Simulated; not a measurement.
# Charge state −1 of V_O in CaZnC2O6 (R-3), part 2 of 2

One charge state (−1) of a vacancy in CaZnC2O6 (R-3), run in a cell of 80 host atoms with 1 O taken out.

Plane-wave PAW DFT, PBEsol; relaxation and single points of a defect supercell at fixed charge in a uniform background.

So far: Starting point; Relaxing the atoms, PBEsol.

## 2. Relaxing the atoms, PBEsol (continued)

Level of this step: plane-wave PAW DFT, PBEsol; relaxation of all atoms of a defect supercell at fixed charge in a uniform background.

Relaxation path:

| step | energy less that of the first step (eV) | largest force component (eV/Å) |
| --- | --- | --- |
| 1 | 0.0000 | 4.5388 |
| 2 | -1.7828 | 2.2536 |
| 3 | -2.8723 | 1.2190 |
| 4 | -3.0683 | 0.7862 |
| 5 | -3.2279 | 0.4517 |
| 6 | -3.2663 | 0.3496 |
| 7 | -3.3717 | 0.4728 |
| 8 | -3.4012 | 0.7339 |
| 9 | -3.5584 | 0.6035 |
| 10 | -3.4370 | 0.7361 |
| 11 | -3.6820 | 0.6661 |
| 12 | -3.6694 | 0.5944 |
| 13 | -3.7376 | 0.1675 |
| 14 | -3.7502 | 0.1027 |
| 15 | -3.7579 | 0.1028 |
| 16 | -3.6465 | 0.3274 |
| 17 | -3.7637 | 0.0624 |
| 18 | -3.7631 | 0.1178 |
| 19 | -3.7652 | 0.0239 |
| 20 | -3.7653 | 0.0468 |
| 21 | -3.7655 | 0.0132 |

Relaxation steps 10, 12, 16, 18 were tried and not accepted.

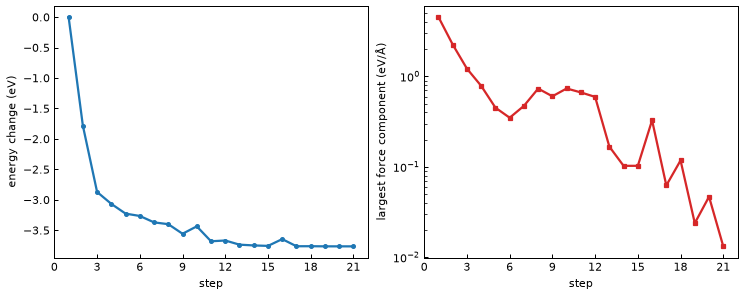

Energy and largest force along the relaxation.

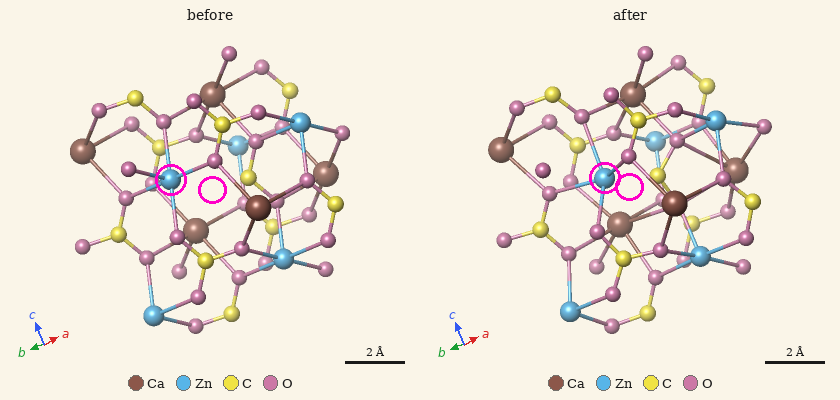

Before and after: the atoms that start within 5 Å of the centre. Zn12, which moves most, is ringed if it is among them. A ring with no atom in it marks the empty centre. Bonds to atoms that aren't drawn are left out.

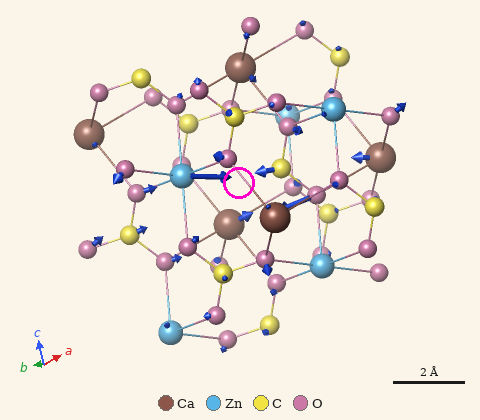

Displacements in the relaxation from the typed sites near the centre, exaggerated, the mean shift taken out; the longest in the cell stands for 0.69 Å. A ring marks the centre wherever it is empty.

The atoms that moved most (Å, from the sites as typed, ahead of the random displacement, the mean shift of all atoms taken out):

```csv
atom,dx,dy,dz,length
Zn12,0.487,0.377,0.306,0.688
O48,-0.569,0.021,0.110,0.580
C53,-0.263,-0.126,-0.144,0.325
Ca11,-0.223,-0.163,-0.135,0.307
O17,-0.142,0.028,-0.212,0.257
Ca70,0.250,-0.027,-0.049,0.256
O18,0.211,0.035,0.024,0.216
O15,-0.085,-0.141,-0.134,0.213
```

The largest force component ends at 0.0132 eV/Å, within the tolerance of 0.02 eV/Å. The energy fell by 3.77 eV, counted from the randomly displaced start.

Neighbours of the ideal centre at the end:

| atom | distance (Å) |
| --- | --- |
| C53 | 1.038 |
| Zn12 | 1.435 |
| O48 | 1.816 |
| Ca70 | 2.196 |
| O77 | 2.258 |
| O18 | 2.734 |
| O16 | 2.873 |
| O19 | 2.990 |

## 3. Single point on the relaxed structure

The relaxed structure is kept and the sampling changed to a 2×2×2 shifted mesh. This run also reports how far each state near the gap is spread, and the spin density at the nuclei.

The sampling is now a 2×2×2 shifted mesh.

qm1_M1.point/input.yaml

```yaml
crystal:
  checkpoint: "../qm1_M1.relax.run"
  host: checkpoint
total_charge: -1
basis:
  ecutwfc: 420
  xc_grid: 2
hamiltonian:
  xc: pbesol
kpoints:
  mp_grid: { grid: [2, 2, 2], shift: [0.5, 0.5, 0.5] }
magnetization:
  spin_polarized: true
  initial_magnetization: 1
  spin_locking: { lock_magnetization: hard }
scf:
  occupations: { method: fermi_dirac, width: 0.01 }
  max_iter: 60
output:
  forces: true
  eigenvalues: true
  charged_corrections:
    epsilon: [3.38, 3.38, 2.61]
    static_epsilon: [10.54, 10.54, 8.61]
    defect_position: [0.481808, 0.24904, 0.634744]
  eigenstates: { localisation: true }
  populations: true
  efg: {}
checkpoint:
  read: "../qm1_M1.relax.run"
  write: "../qm1_M1.point.run"
  compress: false
  write_wavefunctions: false
  write_every: 100000
```

Launch:

```sh
$ dft run input.yaml --threads 4 --pin off --max-ram 7536MiB --backend cpu --events-out ev --progress --plain --runs-dir out
```

Numbers of over 12 decimals in the logs are rounded to 6 here.

The log of the run:

```text
[...]
crystal.checkpoint: the structure is that of <dir>, a `relax` run, at its step 21: its result, under pbesol at a charge of -1 e; 79 atoms read, 0 with a starting moment; crystal.structure_sha256 for this input is
[...]
Crystal: 79 atoms, lattice volume = 851.613 Å³
Basis set: ecut = 420 eV, 16631 PW (Γ), exchange–correlation on 162×162×162 points (8 copies of the dense FFT grid, shifted against one another)
Bands: 341, of which v1, the nominal top of the filled ones, is band 262 counted from 1 (261 counted from 0)
Symmetry: 1 space group operations
[...]
k-points: 4 of 8 (time reversal used)
[...]
Starting moments: Σ|m| = 1 μB on 79 of 79 sites; this step starts from the density that it was given
[...]
iter 1 solved again at ethr=8.37e-7 eV; its pass at ethr=3.10e-3 eV (dr2=4.38e-3 eV) is discarded
[...]
SCF iter   9: F=-70923.062728 eV  HF=-70923.062728 eV  |F-HF|=1.02e-10  |Δ(HF+E_count)|=   1.16e-9  Δρ=3.05e-7 (↑3.03e-7 ↓3.05e-7)  dr2=2.31e-9  dr2_m=1.81e-10  M=1.000 μB ∫|m|=1.057 μB  ethr=4.49e-12  ⟨swp⟩=3.0  Hψ=6284  notcnv=0
SCF 1 converged in 9 iterations: F = -70923.062728 eV  dr2 = 2.31e-9
[...]
SCF converged after 9 iterations
Stability checked in part: among states of this total moment the steps that led to this state did not find it unstable. No probe was made; neither looks for a lower state of another moment (fixed_total_moment; see scf.lower_state_search)
Magnetization: 1.0000 μB (262.0000 up, 261.0000 down)
Absolute magnetization: 1.0640 μB (∫|ρ↑−ρ↓|, with the PAW one-centre terms)
[...]
Per-site moments (μB) at R_I (Å): [(0.000231435, 0.944481), (7.146151444165026e-5, 0.858102), (-1.563964964446919e-5, 0.530564), [... 76 left out ...]
Free energy (F): -70923.062728 eV
[...]
Internal energy: -70923.062728 eV  (E = F + TS)
E sigma→0 (E₀):  -70923.062728 eV
Fermi energy:    9.292177 (↑ 9.300947, ↓ 7.782409) eV
[...]
--- Forces (eV/Å), atoms counted from 1 ---
  atom   1  Ca     0.00822757     0.00251988    -0.00798460
  atom   2  Zn     0.00056055     0.00279754    -0.00132645
  [... 9 atoms left out ...]
  atom  12  Zn     0.01946631     0.00150666     0.03341832
  [... 3 atoms left out ...]
  atom  16  O     -0.01439744     0.01836467    -0.03583481
  [... 1 atom left out ...]
  atom  18  O      0.00630705    -0.03231473    -0.02707570
  atom  19  O     -0.01970734    -0.06807884    -0.03994286
  [... 8 atoms left out ...]
  atom  28  O     -0.01130386     0.03644714    -0.00200405
  [... 19 atoms left out ...]
  atom  48  O      0.06014952     0.04081769    -0.02138500
  [... 4 atoms left out ...]
  atom  53  C     -0.19353134    -0.03548540     0.07599812
  [... 2 atoms left out ...]
  atom  56  O      0.00461354    -0.01137031     0.03647904
  [... 13 atoms left out ...]
  atom  70  Ca     0.02429529    -0.03974453    -0.02524603
  [... 6 atoms left out ...]
  atom  77  O      0.07975826    -0.01973608    -0.02358650
  [... 2 atoms left out ...]
  max |Σ_I F_I| component: 3.54e-5 eV/Å
--- PAW observables at the nuclei: V_zz in 10²¹ V/m², potentials from the cell's mean, atoms counted from 1 ---
  [... 22 lines on atoms farther from the defect left out ...]
  atom  12  Zn V_zz =    -6.599896   η = 0.6697   by run symmetry: allowed
            electrostatic potential = -3941.849800 V   contact ρ = 166259.469331 e/Å³   contact ρ_s (e/Å³): all electrons -1.151493, valence -1.113465
  [... 6 lines on atoms farther from the defect left out ...]
  atom  16  O  V_zz =   -11.684549   η = 0.8846   by run symmetry: allowed
[...]
atom  18  O  V_zz =   +11.307391   η = 0.7047   by run symmetry: allowed
[...]
atom  19  O  V_zz =   +12.330639   η = 0.9287   by run symmetry: allowed
[...]
atom  28  O  V_zz =   +11.529249   η = 0.9025   by run symmetry: allowed
[...]
atom  48  O  V_zz =   +11.375477   η = 0.6198   by run symmetry: allowed
[...]
atom  53  C  V_zz =    +2.565423   η = 0.4669   by run symmetry: allowed
[...]
atom  56  O  V_zz =   +11.729994   η = 0.9692   by run symmetry: allowed
[...]
atom  70  Ca V_zz =    +3.070208   η = 0.2516   by run symmetry: allowed
[...]
atom  77  O  V_zz =   +11.610440   η = 0.6269   by run symmetry: allowed
[...]
F Makov-Payne    = n/a  (the rows are of the electrons' constant alone; dft place-levels tells what screens the charge)
[...]
--- Band table (eV; the first three rows and the last of 8) ---
[...]
[... further k-points left out ...]
--- Löwdin populations: 79 sites ---
  site symbol       q [e]    m [muB]
     0     Ca      8.3005     0.0004
     1     Zn     10.5086     0.0002
  [... 9 atoms left out ...]
    11     Zn     10.6241    -0.0077
  [... 3 atoms left out ...]
    15      O      6.6494     0.0007
  [... 1 atom left out ...]
    17      O      6.6466     0.0005
    18      O      6.6484     0.0005
  [... 8 atoms left out ...]
    27      O      6.6537     0.0007
  [... 19 atoms left out ...]
    47      O      6.7293     0.0808
  [... 4 atoms left out ...]
    52      C      4.2298     0.6135
  [... 2 atoms left out ...]
    55      O      6.6560     0.0033
  [... 13 atoms left out ...]
    69     Ca      8.3146     0.0057
  [... 6 atoms left out ...]
    76      O      6.7321     0.0813
  [... 2 atoms left out ...]
  spilling = 0.010787 (of n_electrons = 523.000000)
```

It took 3.2 min on 4 threads of Intel Xeon Platinum 8259CL at 2.50GHz (Skylake/Cascade Lake), shared host; peak memory 6 GiB.

Under PBEsol at a 2×2×2 shifted mesh the largest force component on this structure is 0.19 eV/Å, so it isn't at rest in these settings.

States next to the filling edge at the first k-point, on the run's own zero (eigenstates.tsv). The participation number counts the atoms that a state is spread over, of 79; bands count from 0.

```
spin  band  energy (eV)  occupation  participation  largest share on  share
down   255        5.299        1.00           35.0               O59   0.05
down   256        5.379        1.00           21.8               O17   0.13
down   257        5.401        1.00           34.3               O76   0.05
down   258        5.440        1.00           30.0               O26   0.07
down   259        5.527        1.00           17.4               O35   0.10
down   260        5.903        1.00            7.1               C53   0.23
down   261        9.595        0.00           47.2              Zn61   0.04
down   262        9.807        0.00           16.7               C53   0.21
down   263       10.046        0.00           20.2               C53   0.15
down   264       10.354        0.00           48.3               C62   0.04
down   265       10.551        0.00           31.2               C62   0.11
  up   256        5.371        1.00           18.9               O17   0.15
  up   257        5.398        1.00           33.5               O67   0.05
  up   258        5.434        1.00           30.6               O26   0.07
  up   259        5.522        1.00           17.1               O35   0.10
  up   260        5.713        1.00            8.2               C53   0.20
  up   261        8.957        1.00            4.5               C53   0.44
  up   262        9.611        0.00           41.6              Zn61   0.05
  up   263        9.938        0.00           43.6              Zn21   0.05
  up   264       10.340        0.00           48.4               C62   0.05
  up   265       10.532        0.00           35.2               C62   0.09
  up   266       10.556        0.00           33.1               C14   0.09
```

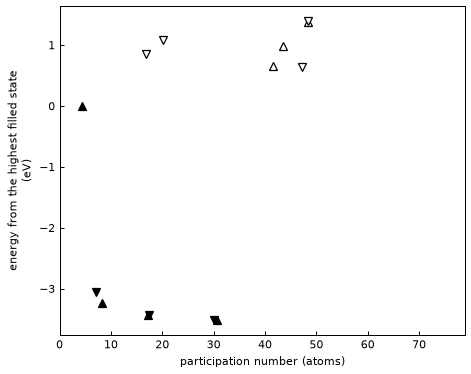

States next to the filling edge at the first k-point: energy against spread. Filled marks are occupied, open marks empty; triangles up and down are the spins.

Under PBEsol at the first k-point of a 2×2×2 shifted mesh, the highest filled state is spin up, spread over 4 of 79 atoms, and the lowest empty one, 0.64 eV above it, is spin down, spread over 47 of 79 atoms.

Löwdin populations of the atoms near the centre, and their excess over far atoms of the same element, which can also hold differences between inequivalent host sites (the log counts sites from 0):

```csv
atom,distance from the centre (Å),electrons,excess
C53,1.04,4.230,0.921
Zn12,1.44,10.624,0.115
O48,1.82,6.729,0.076
Ca70,2.20,8.315,0.016
O77,2.26,6.732,0.078
O18,2.73,6.647,-0.007
O16,2.87,6.649,-0.004
O19,2.99,6.648,-0.005
```

The largest moments in the atoms' spheres: C53 0.20, O77 0.05, O48 0.05, Ca70 0.02, Zn41 0.01, Zn12 0.01 μB.

Contact couplings A = (2/3) μ0 ge μB gN μN ρs / (2S h), for each element's most abundant magnetic isotope:

| atom | isotope | distance from the centre (Å) | contact spin density (e/Å³) | A (MHz) |
| --- | --- | --- | --- | --- |
| Zn41 | 67Zn | 3.38 | 2.44 | 101.3 |
| Zn71 | 67Zn | 4.03 | 2.25 | 93.5 |
| C53 | 13C | 1.04 | 0.366 | 60.9 |
| Zn12 | 67Zn | 1.44 | -1.15 | -47.8 |
| O15 | 17O | 3.16 | 0.144 | -12.9 |
| O44 | 17O | 4.64 | 0.111 | -10.0 |
| O56 | 17O | 3.10 | 0.0919 | -8.3 |
| O48 | 17O | 1.82 | 0.0642 | -5.8 |
| O77 | 17O | 2.26 | 0.0629 | -5.7 |
| O79 | 17O | 4.63 | 0.0536 | -4.8 |

## 4. What came out

```yaml
charge: −1
total_moment: 1.00 μB, locked in the input
energy_gained_in_the_first_finished_relaxation_of_this_state_as_set_up: 3.77 eV, from the randomly displaced start
largest_displacement_from_the_ideal_sites: 0.69 Å
atoms_nearest_to_the_centre: C 1.04, Zn 1.44, O 1.82, Ca 2.20, O 2.26, O 2.73 Å
highest_filled_state_at_the_first_k_point: spin up, spread over 4 of 79 atoms
lowest_empty_state_at_the_first_k_point: 0.64 eV above it, spin down, spread over 47 of 79 atoms
```

In words: At charge −1 the cell relaxes by 3.77 eV from its start (a figure that depends in part on that start) in its first finished relaxation; after the last one (PBEsol) atoms stand up to 0.69 Å from the ideal sites; at the first k-point the highest filled state is spread over 4 of 79 atoms and the lowest empty one lies 0.64 eV above it. The energy fell by 3.765 eV from the randomly displaced start; against the sites as typed, Zn12 ends farthest off, by 0.69 Å, once the mean shift is taken out. Keep in mind: PBEsol makes the gap too small and tends to spread out bound carriers; force components of up to 0.19 eV/Å remain in a run at the final settings.

[Logs are printed without paths, hosts, clocks, repeated set-up lines and the standing remarks that a program may print on its own settings, such as how far it seeks lower states.]

[Hosts, paths, dates, database ids (printed as entryN), source tags and the programs' standing remarks are cut or masked in the printed files.]

[A defect's name tells the site on which it was built; relaxed atoms can leave that site.]

[For some hosts the program warned that the k-mesh of the response run may be too coarse for force constants and the static dielectric constant; such warnings are not shown here.]
